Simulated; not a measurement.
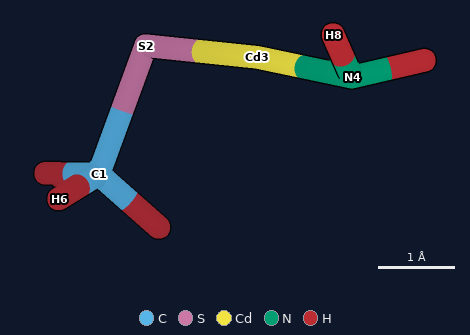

The input geometry (stick view, seen at a tilt; atoms are numbered from 1 in the order of the input). Sticks mark near contacts. Bond lengths as drawn: Cd–N 2.01 Å, Cd–S 2.33 Å, C–H 1.09 Å, C–S 1.82 Å and H–N 1.01 Å.

Single-point calculation, with input and output: CH₅CdNS

CH₅CdNS, computed with RKS r2SCAN/STO-3G.

Some settings of this run were made unusual or wrong on purpose. The geometry comes from this level: PBE0-D4/def2-TZVP.

What the program printed:
```
Functional definition: r2SCAN
  name "r2SCAN"
  cite "Furness, Kaplan, Ning, Perdew & Sun, J. Phys. Chem. Lett. 11, 8208 (2020) doi:10.1021/acs.jpclett.0c02405"
  cite "Furness, Kaplan, Ning, Perdew & Sun, J. Phys. Chem. Lett. 11, 9248 (2020) doi:10.1021/acs.jpclett.0c03077"
  parent r2scan
  parameter k0 = 0.174
  parameter k1 = 0.065
  parameter a1 = 4.9479
  exchange = r2scan_x(k0 = k0, k1 = k1, a1 = a1)
  correlation = r2scan_c
661 factors; integrals over basis functions are off by at most 5.9e-4 eV
mean field evaluation 1: about -160600.2532 eV, gradient 3.7e1 eV
mean field evaluation 2: about -160572.0089 eV, gradient 9.5e1 eV
mean field evaluation 4: about -160605.0941 eV, gradient 6.4e0 eV
mean field evaluation 8: about -160595.9161 eV, gradient 1.2e2 eV
mean field evaluation 16: about -160689.4816 eV, gradient 7.9e-1 eV
mean field evaluation 32: about -160608.1121 eV, gradient 1.3e2 eV
mean field evaluation 64: about -160689.4945 eV, gradient 4.0e-3 eV
mean field -160689.49455536 eV, -5905.2300056582 hartree, gradient 2.6e-5 eV, S^2 0.000000; 1 other end points of the search recorded, 0 dependent functions left out
reference -160689.49455553 eV, -5905.2300056643 hartree; 41, 41 occupied and 10, 10 virtual orbitals, 661 factors
Total energy: -160689.49455553 eV, -5905.2300056643 hartree
```

This output came from the following input.

Input file:
```yaml
crystal:
  periodic: [false, false, false]
  atoms:
    - {symbol: C, position_ang: [-0.451534, 2.137849, 0.157015]}
    - {symbol: S, position_ang: [1.120057, 1.360250, -0.339422]}
    - {symbol: Cd, position_ang: [0.645514, -0.914145, -0.208447]}
    - {symbol: N, position_ang: [0.112160, -2.849764, -0.056765]}
    - {symbol: H, position_ang: [-1.263860, 1.885537, -0.523313]}
    - {symbol: H, position_ang: [-0.730813, 1.876700, 1.176933]}
    - {symbol: H, position_ang: [-0.287937, 3.215032, 0.111282]}
    - {symbol: H, position_ang: [0.669227, -3.361430, 0.617352]}
    - {symbol: H, position_ang: [0.187195, -3.350029, -0.934635]}
basis:
  gaussian: {orbitals: STO-3G, final_grid: {core_spheres: 1, valence_spheres: 1, degree: 1}}
hamiltonian: {xc: {name: r2SCAN}}
```

Launch command:
```bash
dft run in.yaml --threads 4 --pin off --events-out ev --progress --plain --max-ram 10444MiB
```

Outcome:

```tsv
quantity	value
outcome	converged
total energy	−160689.4946 eV
SCF solution under orbital rotations	stable
hardware	4 threads of Arm Neoverse V1, 23 GiB of memory available, shared host
wall time	1.4 s (CPU time 3.6 s)
peak memory	0.08 GiB
```

Diagnosis:

The input was spoiled on purpose: grid. The run converged all the same; its numbers are those of the faulty input and shouldn't be used.
